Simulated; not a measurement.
# How the atoms sit in BaHfO₃

BaHfO₃ in the cubic space group Pm3̄m, with a = 4.177 Å. The picture shows the structure after relaxing cell and atoms with r²SCAN.

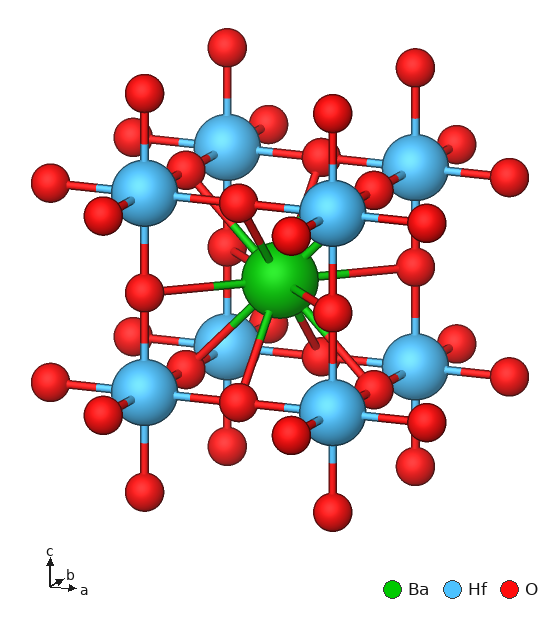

Atoms beyond the cell are drawn where they complete the neighbours of those inside.

Each Ba has twelve O neighbours, 2.95 Å away, at the corners of a regular cuboctahedron. Each Hf has six O neighbours, 2.09 Å away, at the corners of a regular octahedron. The BaO₁₂ cuboctahedra share faces and corners with one another. The HfO₆ octahedra share corners with one another. Each O is bound to four Ba and two Hf. The bonds link all atoms into one three-dimensional net.

With 1 formula unit in a cell of 72.9 Å³ the density is 8.29 g/cm³.

Run time: 28 s on 4 threads of Arm Neoverse V1, shared host (cell relaxation, r2SCAN, BaHfO3, 5 atoms, k-mesh 7×7×7, cutoff 500 eV).
